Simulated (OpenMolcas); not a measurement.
**Multiconfigurational calculation for V³⁺**

System: V³⁺, among 6 point charges of −1.5 e at 1.84 Å, trigonal antiprism (D3d), axial distortion 1.14, whose field is part of the energies.
Method: state-averaged CASSCF, active space 2 electrons in the shell 3d, basis ANO-RCC-VDZP, DKH2 scalar Hamiltonian, spin-orbit coupling by RASSI with atomic mean-field integrals (OpenMolcas).

### Input
```
&GATEWAY
Coord
1

V 0.0 0.0 0.0
Basis=ANO-RCC-VDZP
Group=XYZ
NoMove
AngMom=0.0 0.0 0.0
AMFI
XField
3 Angstrom 0
0.000000 1.630594 0.852505 -1.500000
1.412136 -0.815297 0.852505 -1.500000
1.412136 0.815297 -0.852505 -1.500000
&SEWARD
&RASSCF
FileOrb=start.orb
Symmetry=1
Spin=3
nActEl=2 0 0
Inactive=3 6
Ras2=5 0
CIRoot=10 10 1
SDav=10
CIMx=300
Iter=120 100
PrWF=0.3
OrbListing=Nothing
MaxOrb=0
SupSym
1
10 4 5 6 7 8 11 12 13 14 15
0
>>> COPY $Project.JobIph JOB001
&RASSCF
FileOrb=start.orb
Symmetry=1
Spin=1
nActEl=2 0 0
Inactive=3 6
Ras2=5 0
CIRoot=15 15 1
SDav=15
CIMx=300
Iter=120 100
PrWF=0.3
OrbListing=Nothing
MaxOrb=0
SupSym
1
10 4 5 6 7 8 11 12 13 14 15
0
>>> COPY $Project.JobIph JOB002
&RASSI
NrOfJobIphs=2 10 15
1 2 3 4 5 6 7 8 9 10
1 2 3 4 5 6 7 8 9 10 11 12 13 14 15
IphNames
JOB001
JOB002
EJob
SpinOrbit
DIPRint=1.0
SOCoupling=1000.0
Subsets=2
Property=9
'ANGMOM' 1 'ANGMOM' 2 'ANGMOM' 3 'MLTPL  1' 1 'MLTPL  1' 2 'MLTPL  1' 3
'AMFI' 1 'AMFI' 2 'AMFI' 3
SOProperty=3
'ANGMOM' 1 'ANGMOM' 2 'ANGMOM' 3
```

The file start.orb holds starting orbitals from an earlier step. A driver script formed the levels outside the program, from RASSI's spin-orbit matrix and the active-space energies, averaged over the components of each term or state.

Hardware: 1 thread of AMD EPYC (Zen 5), 96 GiB of memory available, shared host.

Run as:
```bash
OMP_NUM_THREADS=1 MOLCAS_MEM=1689 MOLCAS_PROJECT=a pymolcas a.inp > a.log  # once for each step of the input, in one work folder
```

### Log (extracts)
```
--- SEWARD ---
Basis set label: V.ANO-RCC...5S4P2D1F.

      Electronic valence basis set:
      ------------------
      Associated Effective Charge  23.000000 au
      Associated Actual Charge     23.000000 au
      Nuclear Model: Point charge

      Shell  nPrim  nBasis  Cartesian Spherical Contaminant
         s      21       5        X
         p      15       4        X
         d      10       2                 X
         f       6       1                 X
                  Relativistic Douglas-Kroll-Hess integrals:
                    - DKH order of Hamiltonian: 2
                    - DKH order of Properties : 0
                  Atomic mean-field integrals
--- RASSCF ---
Wave function specifications:
      -----------------------------

      Number of closed shell electrons          18
      Number of electrons in active shells       2
      Max number of holes in RAS1 space          0
      Max nr of electrons in RAS3 space          0
      Number of inactive orbitals                9
      Number of active orbitals                  5
      Number of secondary orbitals              20
      Spin quantum number                      1.0
      State symmetry                             1
Orbital specifications:
      -----------------------

      Symmetry species                           1   2
                                                ag  au
      Frozen orbitals                            0   0
      Inactive orbitals                          3   6
      Active orbitals                            5   0
      RAS1 orbitals                              0   0
      RAS2 orbitals                              5   0
      RAS3 orbitals                              0   0
      Secondary orbitals                         7  13
      Deleted orbitals                           0   0
      Number of basis functions                 15  19
      Number of CSFs                            10
      Number of root(s) required                10
      Iter CI   SX   CI       RASSCF       Energy    max ROT     max BLB   max BLB  Level Ln srch  Step   QN
          iter iter root      energy       change     param      element    value   shift minimum  type update
 Nr of preliminary CI iterations:   1
        1   1    7    0  -953.97249200    0.00E+00  -2.72E-01*   5  11 2 -3.39E-01*  0.00   0.00    SX    NO
        2   1    7    0  -954.11369009   -1.41E-01*  1.13E-01*   6  12 2  1.48E-01*  0.07   0.00    SX    NO
        3   1    6    0  -954.12256857   -8.88E-03*  8.52E-02    4  10 2 -4.71E-02*  0.00   0.00    SX    NO
        4   1    6    0  -954.12505364   -2.49E-03* -5.54E-02    6  12 2  3.32E-02*  0.03   0.00    SX    NO
        5   1    6    0  -954.12589322   -8.40E-04* -2.08E-02    5  11 2 -2.05E-02*  0.00   0.60    LS   YES
        6   1    5    0  -954.12661768   -7.24E-04* -2.84E-03    6  13 1  8.17E-04*  0.00   1.08    QN   YES
        7   1    5    0  -954.12662265   -4.97E-06*  3.04E-04    6  12 2  9.93E-05   0.00   0.95    QN   YES
        8   1    4    0  -954.12662270   -4.81E-08*  4.19E-05    6  12 2  2.27E-05   0.00   0.85    QN   YES
        9   1    3    0  -954.12662270   -2.55E-09   3.75E-06    4  10 2 -2.19E-06   0.00   0.97    QN   YES
      Convergence after  9 iterations
       10   1    3    0  -954.12662270   -1.46E-11   3.75E-06    6  12 2  4.31E-07   0.00   0.97    QN   YES
      Natural orbitals and occupation numbers for root  1
      sym 1:   0.001380   0.998620  -0.000000   0.998620   0.001380
      Natural orbitals and occupation numbers for root  2
      sym 1:   0.063936   0.936064   0.936064   0.063936  -0.000000
      Natural orbitals and occupation numbers for root  3
      sym 1:   0.936064   0.063936   0.063936   0.936064   0.000000
::    RASSCF root number  1 Total energy:   -954.16975032
::    RASSCF root number  2 Total energy:   -954.16945339
::    RASSCF root number  3 Total energy:   -954.16945338
::    RASSCF root number  4 Total energy:   -954.14713256
::    RASSCF root number  5 Total energy:   -954.14713255
::    RASSCF root number  6 Total energy:   -954.13674194
::    RASSCF root number  7 Total energy:   -954.11978000
::    RASSCF root number  8 Total energy:   -954.08087090
::    RASSCF root number  9 Total energy:   -954.08087090
::    RASSCF root number 10 Total energy:   -954.04504107
--- RASSCF ---
Wave function specifications:
      -----------------------------

      Number of closed shell electrons          18
      Number of electrons in active shells       2
      Max number of holes in RAS1 space          0
      Max nr of electrons in RAS3 space          0
      Number of inactive orbitals                9
      Number of active orbitals                  5
      Number of secondary orbitals              20
      Spin quantum number                      0.0
      State symmetry                             1
Orbital specifications:
      -----------------------

      Symmetry species                           1   2
                                                ag  au
      Frozen orbitals                            0   0
      Inactive orbitals                          3   6
      Active orbitals                            5   0
      RAS1 orbitals                              0   0
      RAS2 orbitals                              5   0
      RAS3 orbitals                              0   0
      Secondary orbitals                         7  13
      Deleted orbitals                           0   0
      Number of basis functions                 15  19
      Number of CSFs                            15
      Number of root(s) required                15
      Iter CI   SX   CI       RASSCF       Energy    max ROT     max BLB   max BLB  Level Ln srch  Step   QN
          iter iter root      energy       change     param      element    value   shift minimum  type update
 Nr of preliminary CI iterations:   1
        1   1    6    0  -954.05470107    0.00E+00  -3.25E-02    4  11 1 -6.96E-03*  0.00   0.00    SX    NO
        2   1    6    0  -954.05517807   -4.77E-04* -2.07E-02    4  12 2 -1.36E-02*  0.00   0.00    SX    NO
        3   1    6    0  -954.05532075   -1.43E-04* -1.50E-02    4  12 2  8.63E-03*  0.00   0.00    SX    NO
        4   1    6    0  -954.05537997   -5.92E-05*  1.07E-02    4  12 2 -5.93E-03*  0.00   0.00    SX    NO
        5   1    6    0  -954.05541120   -3.12E-05*  4.29E-03    4  12 2  4.13E-03*  0.00   0.59    LS   YES
        6   1    5    0  -954.05543873   -2.75E-05*  8.75E-05    6  10 2  1.08E-04*  0.00   1.02    QN   YES
        7   1    3    0  -954.05543874   -8.29E-09   1.33E-05    6  10 2  3.91E-06   0.00   0.99    QN   YES
      Convergence after  7 iterations
        8   1    3    0  -954.05543874   -5.47E-11   1.33E-05    6  10 2 -1.07E-06   0.00   0.99    QN   YES
      Natural orbitals and occupation numbers for root  1
      sym 1:   0.146763   0.003482   1.699509   0.003482   0.146763
      Natural orbitals and occupation numbers for root  2
      sym 1:   0.000174   1.125035   0.536610   0.288732   0.049450
      Natural orbitals and occupation numbers for root  3
      sym 1:   0.099783   0.100555   0.898614   0.901048   0.000000
::    RASSCF root number  1 Total energy:   -954.11083095
::    RASSCF root number  2 Total energy:   -954.10478353
::    RASSCF root number  3 Total energy:   -954.10478352
::    RASSCF root number  4 Total energy:   -954.10181564
::    RASSCF root number  5 Total energy:   -954.10181564
::    RASSCF root number  6 Total energy:   -954.06554863
::    RASSCF root number  7 Total energy:   -954.06554862
::    RASSCF root number  8 Total energy:   -954.06431932
::    RASSCF root number  9 Total energy:   -954.05233305
::    RASSCF root number 10 Total energy:   -954.05233305
::    RASSCF root number 11 Total energy:   -954.04431868
::    RASSCF root number 12 Total energy:   -954.04074226
::    RASSCF root number 13 Total energy:   -954.01036557
::    RASSCF root number 14 Total energy:   -954.01036557
::    RASSCF root number 15 Total energy:   -953.90167706
--- RASSI ---
SPIN-FREE ENERGIES:
  (Shifted by EMIN (a.u.) =       -954.1697503244)

 SF State       Relative EMIN(au)   Rel lowest level(eV)    D:o, cm**(-1)      L_eff

     1             0.0000000000        0.0000000000              0.0000         3.0
     2             0.0002969381        0.0080800968             65.1704         2.9
     3             0.0002969459        0.0080803089             65.1721         2.9
     4             0.0226177629        0.6154606825           4964.0252         3.0
     5             0.0226177744        0.6154609947           4964.0277         3.0
     6             0.0330083834        0.8982038703           7244.5028         3.0
     7             0.0499703219        1.3597617289          10967.2180         2.9
    11             0.0589193726        1.6032778055          12931.3076         3.0
    12             0.0649667974        1.7678366177          14258.5639         2.7
    13             0.0649668021        1.7678367446          14258.5649         2.7
    14             0.0679346861        1.8485969827          14909.9402         2.7
    15             0.0679346891        1.8485970639          14909.9408         2.7
     8             0.0888794214        2.4185322651          19506.7782         1.2
     9             0.0888794225        2.4185322961          19506.7785         1.2
    16             0.1042016975        2.8354726374          22869.6291         3.6
    17             0.1042017084        2.8354729343          22869.6315         3.6
    18             0.1054310047        2.8689237910          23139.4309         3.2
    19             0.1174172760        3.1950868500          25770.1134         3.6
    20             0.1174172779        3.1950869014          25770.1138         3.6
    10             0.1247092497        3.3935115613          27370.5166         1.2
    21             0.1254316448        3.4131689346          27529.0640         3.9
    22             0.1290080688        3.5104883899          28313.9984         4.0
    23             0.1593847544        4.3370801135          34980.9102         3.8
    24             0.1593847544        4.3370801135          34980.9102         3.8
    25             0.2680732670        7.2946452101          58835.2814         0.7
     Dipole printing threshold changed to   1.00000000E+00
Eigenvalues of complex Hamiltonian:
   -----------------------------------
  (Shifted by EMIN (a.u.) =       -954.1697503244)

 SO State       Relative EMIN(au)   Rel lowest level(eV)    D:o, cm**(-1)     J-value

     1            -0.0010664368        0.0000000000              0.0000         1.8
     2            -0.0008087662        0.0070115743             56.5522         2.1
     3            -0.0008087628        0.0070116666             56.5529         2.1
     4            -0.0000054999        0.0288695626            232.8487         2.6
     5            -0.0000055000        0.0288695603            232.8487         2.6
     6             0.0004753900        0.0419552429            338.3919         2.7
     7             0.0009969633        0.0561479765            452.8640         3.2
     8             0.0009969677        0.0561480966            452.8649         3.2
     9             0.0015072647        0.0700339835            564.8622         3.4
    10             0.0224043928        0.6386738079           5151.2517         2.8
    11             0.0224043931        0.6386738159           5151.2517         2.8
    12             0.0226136578        0.6443681990           5197.1800         2.9
    13             0.0226136688        0.6443684999           5197.1824         2.9
    14             0.0228424508        0.6505939746           5247.3943         2.7
    15             0.0228704031        0.6513545948           5253.5291         2.7
    16             0.0329513531        0.9256712198           7466.0419         1.6
    17             0.0329513531        0.9256712191           7466.0419         1.6
    18             0.0330503098        0.9283639690           7487.7604         1.9
    19             0.0500107622        1.3898813905          11210.1494         2.4
    20             0.0500352783        1.3905485077          11215.5301         2.2
    21             0.0500352784        1.3905485082          11215.5301         2.2
    22             0.0589499557        1.6331292368          13172.0756         3.0
    23             0.0649682220        1.7968946061          14492.9324         2.1
    24             0.0649682268        1.7968947357          14492.9334         2.1
    25             0.0679391661        1.8777381136          15144.9793         2.4
    26             0.0679391690        1.8777381929          15144.9799         2.4
    27             0.0883512778        2.4331799673          19624.9199         1.2
    28             0.0883978618        2.4344475822          19635.1439         1.2
    29             0.0888877326        2.4477776466          19742.6582         1.5
    30             0.0888877337        2.4477776772          19742.6584         1.5
    31             0.0893897468        2.4614381494          19852.8375         1.2
    32             0.0893897468        2.4614381485          19852.8375         1.2
    33             0.1042438361        2.8656385113          23112.9333         3.3
    34             0.1042438470        2.8656388086          23112.9357         3.3
    35             0.1054367505        2.8980993656          23374.7478         3.1
    36             0.1174084099        3.2238648133          26002.2233         3.0
    37             0.1174084118        3.2238648646          26002.2237         3.0
    38             0.1245751304        3.4188812120          27575.1366         1.9
    39             0.1247589326        3.4238827255          27615.4766         1.4
    40             0.1247589326        3.4238827255          27615.4766         1.4
    41             0.1256155522        3.4471925315          27803.4828         2.7
Weights of the five most important spin-orbit-free states for each spin-orbit state.

 SO State  Total energy (au)           Spin-free states, spin, and weights
 -------------------------------------------------------------------------------------------------------
    1        -0.001066       1 1.0  0.5942    2 1.0  0.2020    3 1.0  0.2020    4 1.0  0.0008    5 1.0  0.0008
    2        -0.000809       1 1.0  0.5743    2 1.0  0.4224    3 1.0  0.0011    6 1.0  0.0008    5 1.0  0.0007
    3        -0.000809       1 1.0  0.5743    3 1.0  0.4224    2 1.0  0.0011    6 1.0  0.0008    4 1.0  0.0007
    4        -0.000005       2 1.0  0.4976    3 1.0  0.4971    5 1.0  0.0026    1 1.0  0.0020    4 1.0  0.0005
    5        -0.000005       3 1.0  0.4975    2 1.0  0.4971    4 1.0  0.0026    1 1.0  0.0020    5 1.0  0.0005
    6         0.000475       3 1.0  0.4993    2 1.0  0.4993    5 1.0  0.0005    4 1.0  0.0005    6 1.0  0.0003
    7         0.000997       2 1.0  0.5758    1 1.0  0.4225    5 1.0  0.0008    4 1.0  0.0007    3 1.0  0.0001
    8         0.000997       3 1.0  0.5758    1 1.0  0.4225    4 1.0  0.0008    5 1.0  0.0007    2 1.0  0.0001
    9         0.001507       1 1.0  0.4052    3 1.0  0.2973    2 1.0  0.2973   11 0.0  0.0001    5 1.0  0.0001
   10         0.022404       4 1.0  0.5113    5 1.0  0.4855    3 1.0  0.0025    2 1.0  0.0003   12 0.0  0.0002
   11         0.022404       5 1.0  0.5113    4 1.0  0.4856    2 1.0  0.0025    3 1.0  0.0003   13 0.0  0.0002
   12         0.022614       4 1.0  0.9810    5 1.0  0.0127    6 1.0  0.0020    3 1.0  0.0014    2 1.0  0.0013
```

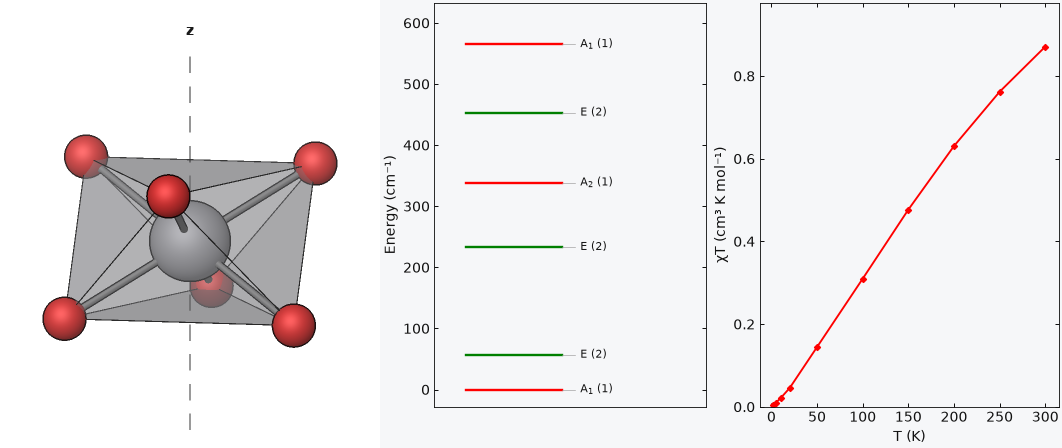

Fig. 1: V³⁺ (3d²) among 6 point charges of −1.5 e at 1.84 Å, arranged as: trigonal antiprism (D3d), axial distortion 1.14, with its levels and susceptibility. Labels give the representation in O, Td, D4 or D3 as the site allows (double group for half-integer spin) where it could be assigned and, in brackets, the degeneracy; spin-free states, where drawn, share the zero of the spin-orbit levels. Powder susceptibility by Van Vleck's formula. The ground level is A₁, non-degenerate, 100 % from states of spin multiplicity 3. The next level lies at 57 cm⁻¹ (E). χT is close to 0 cm³ K mol⁻¹ at 2 K and 0.871 at 300 K, an effective moment of 2.64 μB.

### Results in brief

```tsv
quantity	value
outcome	converged
energy of the lowest spin-free term	−954.16975 hartree
energy of the lowest spin-orbit level	−954.17082 hartree
largest spread among components of a term	0.0 cm⁻¹
wall time	3.4 s
```

### Notes

Without dynamic correlation the splittings between terms come out too large, often by 20 to 50 %. Limits: point charges lack covalency, field too small at true ligand charges.
